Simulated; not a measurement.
# SnS₂: absorption of a single sheet

A sheet of SnS₂, a = 3.784 Å in the plane. Its cell was built from a single layer of GeS₂, with all Ge replaced by Sn. The response was computed with PBE, from independent transitions between the bands, on a mesh of 6 × 6 × 1 k-points, with Gaussian lines of 0.25 eV full width. The curve is for a free sheet in a vacuum, with light falling on it at a right angle.

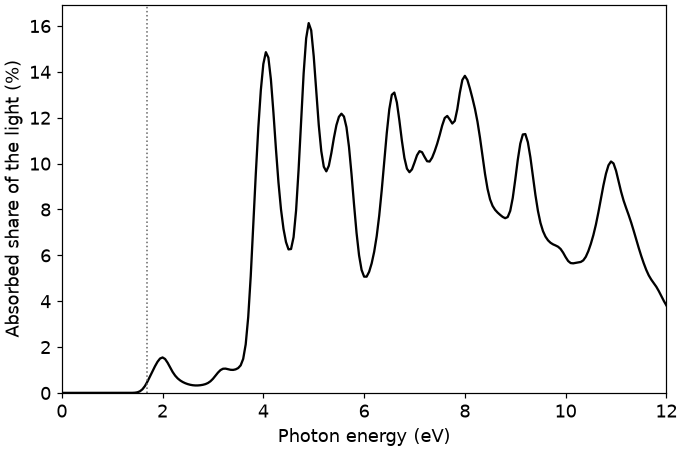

The dotted line marks the smallest vertical gap on the mesh, 1.70 eV. In the range drawn absorption is strongest at 4.9 eV, where the sheet takes up 16.1 % of the light. The first maximum lies at 2.0 eV with 1.5 %. At 3 eV it absorbs 0.6 %.

Small bumps, above all near the onset, can be left over from the k-mesh. The attraction between electron and hole, which binds excitons especially strongly in sheets, is left out. Local fields are left out too. The smallest gap of all, 1.43 eV on the mesh, is indirect; the weak absorption that sets in there needs phonons and is missing here. PBE as a rule gives too small a gap, which the missing attraction, strong in sheets, offsets in part. Spin–orbit coupling, sizeable for Sn, isn't included. Whether the sheet is stable in this form isn't tested.

Cost of the run (SCF and optical response, PBE, SnS2, 3 atoms, k-mesh 6×6×1, cutoff 420 eV, dense mesh 6×6×1): 8.5 s of wall time on 4 threads of Intel Xeon Platinum 8559C (Emerald Rapids), shared host.
